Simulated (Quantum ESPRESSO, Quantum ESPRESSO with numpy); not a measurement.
# TlBr: band edges, effective masses and transport, part 5 of 5

Wanted: the gap, valleys, effective masses and constant-relaxation-time transport of TlBr.

Quantum ESPRESSO 7.5; DFT LDA, scalar-relativistic, plane waves, PseudoDojo norm-conserving pseudopotentials.

So far. Step 6 (Bands along a path): On this path the gap is direct, 1.49 eV, with the valence top at L and the conduction bottom at L. Step 7 (Curvature at the band edges): The refined gap is 1.492 eV, within a few meV of the value on the ground-state mesh. Spin–orbit coupling is left out, and with these heavy atoms it can move the edges and change the masses.

## 8. Boltzmann transport at constant relaxation time

The bands are interpolated by star functions and summed on a fine mesh. With rigid bands and one relaxation time τ, the Seebeck coefficient is free of τ and the conductivities scale with it.

This step: DFT LDA, scalar-relativistic, plane waves, PseudoDojo norm-conserving pseudopotentials (Quantum ESPRESSO with numpy post-processing).

This step gave:

| Item | Value |
| --- | --- |
| hole density-of-states mass at 300 K | 0.784 m_e, all valleys |
| electron density-of-states mass at 300 K | 0.678 m_e, all valleys; rough where light |
| gap used | 1.492 eV |

Rigid bands, constant relaxation time; rows that the mesh does not resolve are left out; x, y and z agree. Transport, by row, the first 40 of 48 rows:

```
T (K)  doping (cm^-3, + holes)  mu - E_VBM (eV)  S x (uV/K)  sigma/tau x (1/(Ω m s))  kappa_e/tau x (W/(m K s))  S² sigma/tau x (W/(m K² s))  R_H, B along z (cm³/C)  Lorenz number (1e-8 V²/K²)  conductivity mass (m_e)  minority/majority carriers  mean S with tau ~ 1/DOS (uV/K)
  300                 -1.00e21            1.925       -25.7                  7.15e19                    5.19e14                      4.72e10                 -0.0057                        2.42                    0.394                    8.00e-35                            -7.9
  300                 -3.00e20            1.708       -48.9                  2.56e19                    1.80e14                      6.13e10                 -0.0203                        2.34                     0.33                    1.20e-30                           -23.8
  300                 -1.00e20            1.598       -91.5                  9.40e18                    6.13e13                      7.87e10                 -0.0619                        2.17                      0.3                    2.50e-28                           -58.1
  300                 -3.00e19             1.53      -165.4                  2.96e18                    1.77e13                      8.09e10                  -0.207                        1.99                    0.286                    1.20e-26                          -122.2
  300                 -1.00e19             1.49      -249.3                  1.00e18                    5.71e12                      6.23e10                  -0.622                         1.9                    0.281                    1.70e-25                          -200.7
  300                 -3.00e18            1.454        -349                  3.03e17                    1.69e12                      3.69e10                   -2.07                        1.86                    0.279                    2.20e-24                          -297.9
  300                 -1.00e18            1.424      -442.5                  1.01e17                    5.60e11                      1.98e10                   -6.23                        1.85                    0.279                    2.10e-23                          -390.6
  300                 -1.00e17            1.364      -640.3                  1.01e16                    5.59e10                       4.15e9                   -62.3                        1.84                    0.279                    2.10e-21                          -588.1
  300                  1.00e17           0.1334       658.4                  8.61e15                    4.76e10                       3.73e9                    62.3                        1.84                    0.327                    2.10e-21                           604.7
  300                  1.00e18           0.0734       460.4                  8.60e16                    4.76e11                      1.82e10                    6.23                        1.85                    0.328                    2.10e-23                           406.9
  300                  3.00e18            0.044       366.8                  2.57e17                    1.43e12                      3.46e10                    2.08                        1.86                    0.329                    2.20e-24                           313.7
  300                  1.00e19           0.0094       266.6                  8.51e17                    4.82e12                      6.05e10                   0.623                        1.89                    0.331                    1.70e-25                           214.9
  300                  3.00e19          -0.0284       181.3                  2.50e18                    1.47e13                      8.23e10                   0.207                        1.96                    0.338                    1.30e-26                           133.1
  300                  1.00e20          -0.0889       103.9                  7.88e18                    5.05e13                      8.50e10                  0.0617                        2.14                    0.358                    3.90e-28                            63.9
  300                  3.00e20           -0.182        57.5                  2.10e19                    1.46e14                      6.94e10                    0.02                        2.31                    0.402                    3.50e-30                            24.2
  300                  1.00e21          -0.3515          33                  5.58e19                    4.09e14                      6.07e10                  0.0053                        2.44                    0.505                    1.50e-33                             2.9
  600                 -1.00e21            1.917       -51.6                  7.06e19                    1.00e15                      1.88e11                -0.00569                        2.37                    0.399                    4.30e-18                             -17
  600                 -3.00e20            1.696       -94.5                  2.50e19                    3.27e14                      2.23e11                 -0.0202                        2.18                    0.339                    1.00e-15                             -52
  600                 -1.00e20            1.575      -159.3                  8.98e18                    1.08e14                      2.28e11                 -0.0617                        2.01                    0.314                    3.20e-14                            -111
  600                 -3.00e19            1.487      -249.6                  2.79e18                    3.18e13                      1.74e11                  -0.207                         1.9                    0.303                    5.90e-13                          -197.1
  600                 -1.00e19            1.422        -340                  9.39e17                    1.05e13                      1.09e11                  -0.621                        1.87                      0.3                    6.20e-12                          -285.7
  600                 -3.00e18            1.357      -442.2                  2.83e17                    3.14e12                      5.53e10                   -2.07                        1.85                    0.299                    7.20e-11                          -387.2
  600                 -1.00e18            1.299      -536.4                  9.44e16                    1.05e12                      2.72e10                   -6.21                        1.85                    0.299                    6.60e-10                          -481.2
  600                 -1.00e17             1.18      -734.6                  9.44e15                    1.05e11                       5.10e9                   -62.1                        1.85                    0.298                     6.70e-8                          -679.4
  600                  1.00e17           0.3252       756.3                  7.75e15                    8.72e10                       4.43e9                      62                        1.87                    0.363                     6.70e-8                           694.7
  600                  1.00e18           0.2059       558.1                  7.75e16                    8.72e11                      2.41e10                     6.2                        1.88                    0.364                    6.60e-10                           496.5
  600                  3.00e18           0.1485       463.8                  2.32e17                    2.62e12                      4.99e10                    2.07                        1.88                    0.364                    7.30e-11                           402.4
  600                  1.00e19           0.0841       361.4                  7.70e17                    8.74e12                      1.01e11                   0.619                        1.89                    0.366                    6.30e-12                           300.3
  600                  3.00e19           0.0213       270.5                  2.28e18                    2.63e13                      1.67e11                   0.206                        1.92                     0.37                    6.20e-13                           210.3
  600                  1.00e20          -0.0605       178.8                  7.31e18                    8.85e13                      2.34e11                  0.0612                        2.02                    0.386                    3.80e-14                           120.6
  600                  3.00e20          -0.1644       111.8                  2.00e19                    2.63e14                      2.50e11                  0.0198                         2.2                    0.423                    1.70e-15                            55.6
  600                  1.00e21           -0.337        69.2                  5.46e19                    8.04e14                      2.61e11                 0.00524                        2.46                    0.517                    1.80e-17                            10.6
  900                 -1.00e21            1.903       -77.5                  6.93e19                    1.44e15                      4.17e11                -0.00565                        2.31                    0.407                    2.40e-12                           -28.3
  900                 -3.00e20            1.673      -134.3                  2.40e19                    4.55e14                      4.33e11                 -0.0201                         2.1                    0.352                    1.60e-10                           -80.3
  900                 -1.00e20            1.537      -209.1                  8.53e18                    1.51e14                      3.73e11                 -0.0614                        1.97                     0.33                     2.70e-9                            -152
  900                 -3.00e19            1.423      -304.7                  2.63e18                    4.49e13                      2.44e11                  -0.206                         1.9                    0.322                     3.90e-8                          -245.7
  900                 -1.00e19            1.332      -396.9                  8.82e17                    1.49e13                      1.39e11                  -0.618                        1.88                    0.319                     3.80e-7                          -337.2
  900                 -3.00e18            1.236      -499.7                  2.65e17                    4.48e12                      6.63e10                   -2.06                        1.87                    0.319                     4.40e-6                          -439.8
  900                 -1.00e18            1.151      -594.1                  8.85e16                    1.50e12                      3.12e10                   -6.18                        1.88                    0.318                     4.00e-5                          -534.1
  900                 -1.00e17           0.9722      -785.6                  8.92e15                    2.58e11                       5.51e9                   -61.1                        3.22                    0.317                      0.0039                          -727.6
```

Mean of the diagonal. The Seebeck coefficient by p-type doping:

```
p-type doping (cm^-3)  300 K (μV/K)  600 K (μV/K)  900 K (μV/K)
               1.0e17           658           756           810
               1.0e18           460           558           622
               3.0e18           367           464           528
               1.0e19           267           361           425
               3.0e19           181           270           333
               1.0e20           104           179           237
               3.0e20          57.5           112           161
               1.0e21            33          69.2           105
```

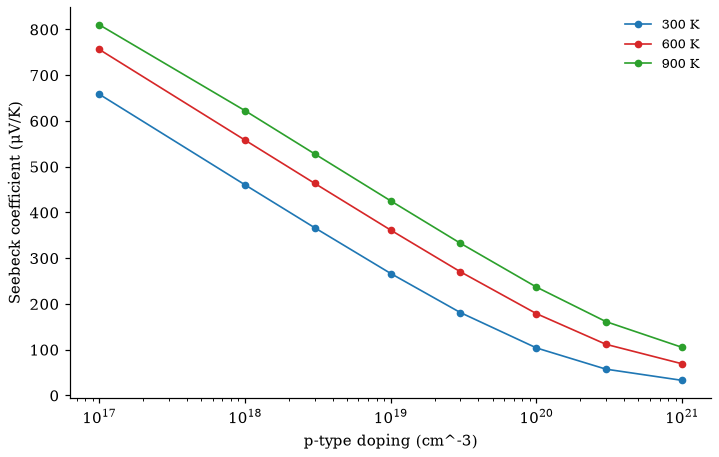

Seebeck coefficient, plotted against p-type doping.

The density of states by energy, zero at the valence-band maximum; read off at these points:

```
energy (eV)  density of states (states/eV/cell)
     -1.500                               0.807
     -1.250                                1.39
     -1.100                                2.06
     -1.000                                1.81
     -0.750                                1.32
     -0.500                               0.713
     -0.250                               0.235
      0.000                               0.009
      0.250                                   0
      0.500                                   0
      0.750                                   0
      1.000                                   0
      1.250                                   0
      1.500                               0.019
      1.750                               0.170
      2.000                               0.408
      2.250                               0.607
      2.500                               0.875
      2.750                               0.976
```

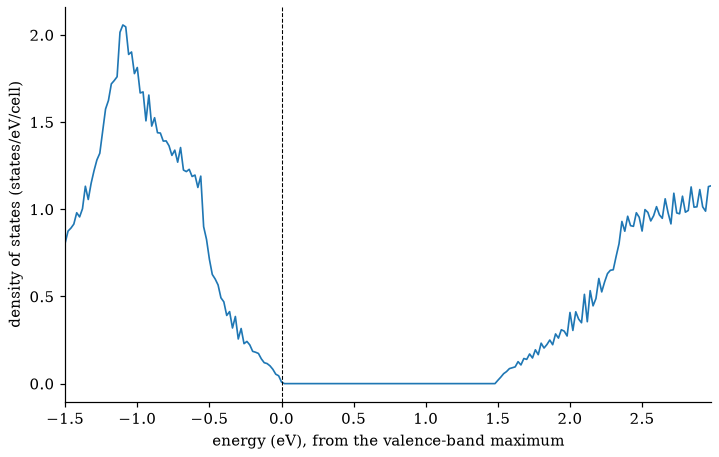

Density of states, plotted against energy.

Settings: bands on 18×18×18 points, 1247 star functions (5 a point), sums on 108×108×108; no shift of the gap.

The thermal density-of-states mass of electrons, 0.68 mₑ, agrees with 0.66 mₑ from the curvature and the valley count.

## 9. Outcome

```yaml
gap: 1.492 eV, direct
valence_band_maximum: L
conduction_band_minimum: L
electron_masses_m: 0.235, 0.273, 0.273
electron_valleys: 4
hole_masses_m: 0.288, 0.288, 0.309
hole_valleys: 4
seebeck_coefficient_at_300_k_n_type_1e19_cm_minus3_x_y_z: -249, -249, -249 µV/K
seebeck_coefficient_at_300_k_p_type_1e19_cm_minus3_x_y_z: 267, 267, 267 µV/K
```

TlBr has a direct gap of 1.49 eV at this level, from L to L, with conductivity masses of 0.26 mₑ (from the curvature) for electrons and 0.29 mₑ for holes. At 1e20 cm⁻³ and 300 K the power factor over τ is about equal for electrons and holes. Between 1e17 and 1e18 cm⁻³ the Seebeck coefficient of holes falls by 198 µV/K, the (k/e) ln 10 = 198 µV/K a decade of a non-degenerate gas. The Lorenz number goes from 1.84 there (1.86 for one parabolic band at constant τ) to 2.44 at 1e21 cm⁻³, near the degenerate limit of 2.44, in 1e-8 V²/K². Semilocal functionals usually give gaps that are too small, and light masses that are too light along with them. Spin–orbit coupling is left out, which can shift and split bands of the heavier elements.

Measured cost of this study's runs, whether or not they are used above (Quantum ESPRESSO's pw.x, LDA, TlBr, 2 atoms, cutoff 62 Ry), all on 4 MPI ranks of Arm Neoverse V2, shared host:

| run | k-mesh | dense mesh | runs | wall time |
| --- | --- | --- | --- | --- |
| SCF | 6×6×6 | – | 2 | 4.1 to 4.3 s each |
| cell relaxation | 6×6×6 | – | 1 | 30 s |
| states at fixed density | 18×18×18 | 18×18×18 | 1 | 31 s |
| bands at fixed density | – | – | 2 | 8.9 to 17 s each |

Each time is that of one step. Some steps read the files of earlier runs, which need not all be listed here.

[Launcher and loader lines and one remark on files are left out of these logs.]

[Logs are printed without paths, hosts, clocks, repeated set-up lines and the standing remarks that a program may print on its own settings, such as how far it seeks lower states.]

[Hosts, paths, dates, database ids (printed as entryN), source tags and the programs' standing remarks are cut or masked in the printed files.]
